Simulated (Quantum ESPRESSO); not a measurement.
# Collinear magnetic orders of LaCo2P2 with Quantum ESPRESSO

Wanted: the moments of LaCo2P2 and the energy of each order that was tried.

Calculated with Quantum ESPRESSO 7.5; LDA; plane waves with GBRV 1.5 LDA potentials, no spin-orbit coupling.

The experiments to compare with:

For LaCo2P2, tetragonal ThCr2Si2-type (polycrystalline, earlier study), “Co-existence of short- and long-range magnetic order in LaCo2P2” (2021, arxiv:2107.02560) quotes earlier work: moment (ordered moment per Co, perpendicular to [001]) 0.44 ± 0.03 μB [Literature value from an earlier neutron study; in-plane direction not resolved by powder …].

### 1. Starting point

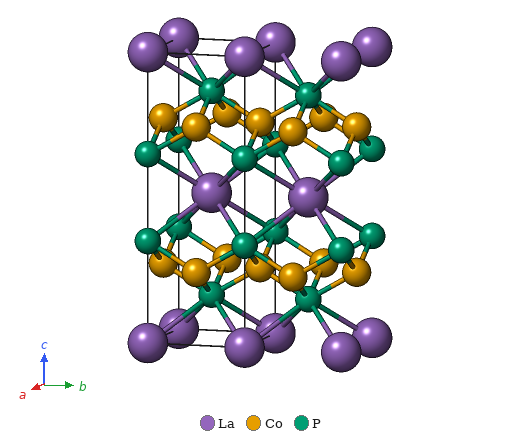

Start, viewed slightly off an axis; lanthanum purple, cobalt orange, phosphorus teal. 1×2×1 cells are drawn. This picture shows the conventional cell, with its axes. Some periodic images of atoms are drawn too.

The cell comes from Materials Project 2023-11-01, a database of computed structures, and need not be the stable phase.

### 2. Run 1, typed as ferro ++

The signs are those of the starting moments on the seeded atoms, the atoms that are given a moment.

Contents of pw.in:

```
&CONTROL
  calculation = 'scf'
  prefix = 'pwscf'
  outdir = './tmp'
  pseudo_dir = './pseudo'
  disk_io = 'nowf'
/
&SYSTEM
  ibrav = 0
  celldm(1) = 8
  nat = 5
  ntyp = 3
  ecutwfc = 40
  ecutrho = 280
  nbnd = 39
  occupations = 'smearing'
  smearing = 'fd'
  degauss = 0.00734986
  nspin = 2
  starting_magnetization(1) = 0
  starting_magnetization(2) = 0.1176
  starting_magnetization(3) = 0
/
&ELECTRONS
  conv_thr = 1d-08
  electron_maxstep = 150
  mixing_beta = 0.3
/
ATOMIC_SPECIES
La    138.9055 la_lda_v1.uspp.F.UPF
Co     58.9332 co_lda_v1.2.uspp.F.UPF
P      30.9738 p_lda_v1.5.uspp.F.UPF
CELL_PARAMETERS alat
  -0.4488546757941    0.4488546757941    1.3008520395518
   0.4488546757941   -0.4488546757941    1.3008520395518
   0.4488546757941    0.4488546757941   -1.3008520395518
ATOMIC_POSITIONS crystal
La      0.0000000000    0.0000000000    0.0000000000
Co      0.7500000000    0.2500000000    0.5000000000
Co      0.2500000000    0.7500000000    0.5000000000
P       0.3503490900    0.3503490900    0.0000000000
P       0.6496509100    0.6496509100    0.0000000000
K_POINTS automatic
14 14 14 0 0 0
```

Command:

```console
> OMP_NUM_THREADS=1 mpirun -n 4 pw.x -nk 4 -in pw.in > pw.out
```

Log:

```text
Program PWSCF v.7.5 starts

     Message from routine setup:
     using ibrav=0 with symmetry is DISCOURAGED, use correct ibrav instead

     K-points division:     npool     =       4
     Subspace diagonalization in iterative solution of the eigenvalue problem:

     G-vector sticks info
     --------------------
     sticks:   dense  smooth     PW     G-vecs:    dense   smooth      PW
     Sum        2353    1353    485                42319    18365    4009

     Using Slab Decomposition

     bravais-lattice index     =            0
     lattice parameter (alat)  =       8.0000  a.u.
     unit-cell volume          =     536.7467 (a.u.)^3
     number of atoms/cell      =            5
     number of atomic types    =            3
     number of electrons       =        55.00
     number of Kohn-Sham states=           39
     kinetic-energy cutoff     =      40.0000  Ry
     charge density cutoff     =     280.0000  Ry
     scf convergence threshold =      1.0E-08
     mixing beta               =       0.3000
     number of iterations used =            8  plain     mixing
     Exchange-correlation=  SLA  PZ   NOGX NOGC
                           (   1   1   0   0   0   0   0)

     celldm(1)=   8.000000  celldm(2)=   0.000000  celldm(3)=   0.000000
     celldm(4)=   0.000000  celldm(5)=   0.000000  celldm(6)=   0.000000

     crystal axes: (cart. coord. in units of alat)
               a(1) = (  -0.448855   0.448855   1.300852 )
               a(2) = (   0.448855  -0.448855   1.300852 )
               a(3) = (   0.448855   0.448855  -1.300852 )

     reciprocal axes: (cart. coord. in units 2 pi/alat)
               b(1) = ( -0.000000  1.113946  0.384363 )
               b(2) = (  1.113946 -0.000000  0.384363 )
               b(3) = (  1.113946  1.113946  0.000000 )

     PseudoPot. # 1 for La read from file:
     la_lda_v1.uspp.F.UPF
     Pseudo is Ultrasoft + core correction, Zval = 11.0
     Generated by new atomic code, or converted to UPF format
     Using radial grid of  995 points,  8 beta functions with:
                l(1) =   0
                l(2) =   0
                l(3) =   1
                l(4) =   1
                l(5) =   2
                l(6) =   2
                l(7) =   3
                l(8) =   3
     Q(r) pseudized with  8 coefficients,  rinner =    1.700   1.700   1.700
                                                       1.700   1.700   1.700
                                                       1.700

     PseudoPot. # 2 for Co read from file:
     co_lda_v1.2.uspp.F.UPF
     Pseudo is Ultrasoft + core correction, Zval = 17.0
     Generated by new atomic code, or converted to UPF format
     Using radial grid of  863 points,  6 beta functions with:
                l(1) =   0
                l(2) =   0
                l(3) =   1
                l(4) =   1
                l(5) =   2
                l(6) =   2
     Q(r) pseudized with  8 coefficients,  rinner =    1.200   1.200   1.200
                                                       1.200   1.200

     PseudoPot. # 3 for P  read from file:
     p_lda_v1.5.uspp.F.UPF
     Pseudo is Ultrasoft + core correction, Zval =  5.0
     Generated by new atomic code, or converted to UPF format
     Using radial grid of  903 points,  6 beta functions with:
                l(1) =   0
                l(2) =   0
                l(3) =   1
                l(4) =   1
                l(5) =   2
                l(6) =   2
     Q(r) pseudized with  8 coefficients,  rinner =    1.300   1.300   1.300
                                                       1.300   1.300

     atomic species   valence    mass     pseudopotential
     La               11.00   138.90550     La( 1.00)
     Co               17.00    58.93320     Co( 1.00)
     P                 5.00    30.97380     P ( 1.00)

     Starting magnetic structure
     atomic species   magnetization
     La              0.000
     Co              0.118
     P               0.000

     16 Sym. Ops., with inversion, found

   Cartesian axes

     site n.     atom                  positions (alat units)
         1        La     tau(   1) = (   0.0000000   0.0000000   0.0000000  )
         2        Co     tau(   2) = (   0.0000000   0.4488547   0.6504260  )
         3        Co     tau(   3) = (   0.4488547   0.0000000   0.6504260  )
         4        P      tau(   4) = (   0.0000000   0.0000000   0.9115047  )
         5        P      tau(   5) = (  -0.0000000  -0.0000000   1.6901994  )

     number of k points=   244  Fermi-Dirac smearing, width (Ry)=  0.0073

     Number of k-points >= 100: set verbosity='high' to print them.

     Dense  grid:    42319 G-vectors     FFT dimensions: (  64,  64,  64)

     Smooth grid:    18365 G-vectors     FFT dimensions: (  48,  48,  48)

     Check: negative core charge=   -0.000019
     Generating pointlists ...
     new r_m :   0.3072 (alat units)  2.4574 (a.u.) for type    1
     new r_m :   0.2142 (alat units)  1.7136 (a.u.) for type    2
     new r_m :   0.2142 (alat units)  1.7136 (a.u.) for type    3

     Initial potential from superposition of free atoms

     starting charge      52.9710, renormalised to      55.0000

     negative rho (up, down):  4.359E-02 4.360E-02
     Starting wfcs are   54 randomized atomic wfcs

     Self-consistent Calculation

     iteration #  1     ecut=    40.00 Ry     beta= 0.30
     Davidson diagonalization with overlap
     ethr =  1.00E-02,  avg # of iterations =  3.1

     negative rho (up, down):  1.973E-02 1.689E-02

     total energy              =    -718.85029083 Ry
     estimated scf accuracy    <      29.09110810 Ry

     total magnetization       =     1.87 Bohr mag/cell
     absolute magnetization    =     2.47 Bohr mag/cell

     iteration #  2     ecut=    40.00 Ry     beta= 0.30
     Davidson diagonalization with overlap
     ethr =  1.00E-02,  avg # of iterations =  4.4

     negative rho (up, down):  2.173E-02 1.914E-02

     total energy              =    -729.56269091 Ry
     estimated scf accuracy    <      39.79169563 Ry

     total magnetization       =     0.13 Bohr mag/cell
     absolute magnetization    =     0.21 Bohr mag/cell

     iteration #  3     ecut=    40.00 Ry     beta= 0.30
     Davidson diagonalization with overlap
     ethr =  1.00E-02,  avg # of iterations =  2.0

     negative rho (up, down):  2.463E-02 2.244E-02

     total energy              =    -729.62158357 Ry
     estimated scf accuracy    <       8.19077235 Ry

     total magnetization       =     0.45 Bohr mag/cell
     absolute magnetization    =     0.56 Bohr mag/cell

     [... further iterations left out ...]

     iteration # 18     ecut=    40.00 Ry     beta= 0.30
     Davidson diagonalization with overlap
     ethr =  5.04E-09,  avg # of iterations =  4.3

     negative rho (up, down):  2.891E-02 2.916E-02

     total energy              =    -730.42169913 Ry
     estimated scf accuracy    <       0.00000078 Ry

     total magnetization       =     0.71 Bohr mag/cell
     absolute magnetization    =     0.77 Bohr mag/cell

     iteration # 19     ecut=    40.00 Ry     beta= 0.30
     Davidson diagonalization with overlap
     ethr =  1.42E-09,  avg # of iterations =  2.8

     negative rho (up, down):  2.891E-02 2.915E-02

     total energy              =    -730.42169846 Ry
     estimated scf accuracy    <       0.00000013 Ry

     total magnetization       =     0.71 Bohr mag/cell
     absolute magnetization    =     0.77 Bohr mag/cell

     iteration # 20     ecut=    40.00 Ry     beta= 0.30
     Davidson diagonalization with overlap
     ethr =  2.30E-10,  avg # of iterations =  5.3

     negative rho (up, down):  2.891E-02 2.915E-02

     total energy              =    -730.42169932 Ry
     estimated scf accuracy    <       0.00000004 Ry

     total magnetization       =     0.71 Bohr mag/cell
     absolute magnetization    =     0.76 Bohr mag/cell

     iteration # 21     ecut=    40.00 Ry     beta= 0.30
     Davidson diagonalization with overlap
     ethr =  8.14E-11,  avg # of iterations =  4.0

     negative rho (up, down):  2.891E-02 2.916E-02

     Magnetic moment per site  (integrated on atomic sphere of radius R)
     atom   1 (R=0.307)  charge=  8.3899  magn=  0.0091
     atom   2 (R=0.214)  charge= 15.0606  magn=  0.3356
     atom   3 (R=0.214)  charge= 15.0606  magn=  0.3356
     atom   4 (R=0.214)  charge=  2.4881  magn=  0.0036
     atom   5 (R=0.214)  charge=  2.4881  magn=  0.0036

     End of self-consistent calculation

     Number of k-points >= 100: set verbosity='high' to print the bands.

     the Fermi energy is    14.1319 ev

!    total energy              =    -730.42169940 Ry
     estimated scf accuracy    <          1.1E-09 Ry
     smearing contrib. (-TS)   =      -0.01074243 Ry
     internal energy E=F+TS    =    -730.41095698 Ry

     The total energy is F=E-TS. E is the sum of the following terms:
     one-electron contribution =    -530.70630582 Ry
     hartree contribution      =     295.26867716 Ry
     xc contribution           =    -125.69122876 Ry
     ewald contribution        =    -369.28209956 Ry

     total magnetization       =     0.71 Bohr mag/cell
     absolute magnetization    =     0.76 Bohr mag/cell

     convergence has been achieved in  21 iterations

=------------------------------------------------------------------------------=
   JOB DONE.
=------------------------------------------------------------------------------=
```

It took 17 min on 4 MPI ranks of Intel Xeon at 2.70GHz, shared host; peak memory 1.6 GiB; 68 min of CPU time.

Spin moment in the atom's sphere by atom:

```
atom  spin moment in the atom's sphere (μB)
 La1                                  0.009
 Co2                                  0.336
 Co3                                  0.336
  P4                                  0.004
  P5                                  0.004
```

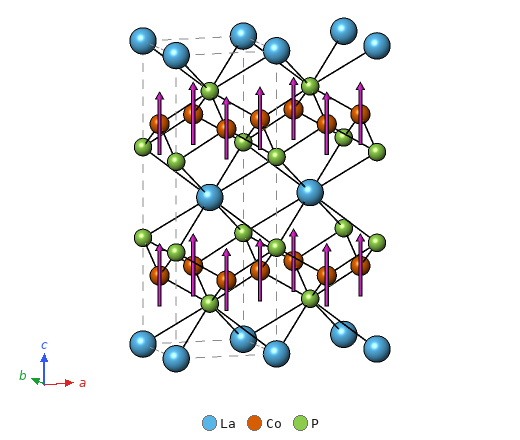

Spin moment in the atom's sphere as arrows, the longest 0.336 μB. Up and down stand for the sign. Arrows give size and sign along the axis of quantisation, drawn up and down the page. 2×1×1 conventional cells are drawn. Some periodic images of atoms are drawn too.

Numbers from this step:

```
smearing term TS       : 0.1462 eV
magnetization          : 0.707 μB
absolute magnetization : 0.761 μB
final state            : ferromagnetic
```

[end of part 1 of 2]

[Logs and program files are shortened in this print: banners, set-up blocks, solver, clock and traceback lines can be left out without a mark of their own.]

[Logs are printed without paths, hosts, clocks, repeated set-up lines and the standing remarks that a program may print on its own settings, such as how far it seeks lower states.]

[Hosts, paths, dates, database ids (printed as entryN), source tags and the programs' standing remarks are cut or masked in the printed files.]

[Where a cell is said to come from a database of computed structures, the database is the Materials Project.]
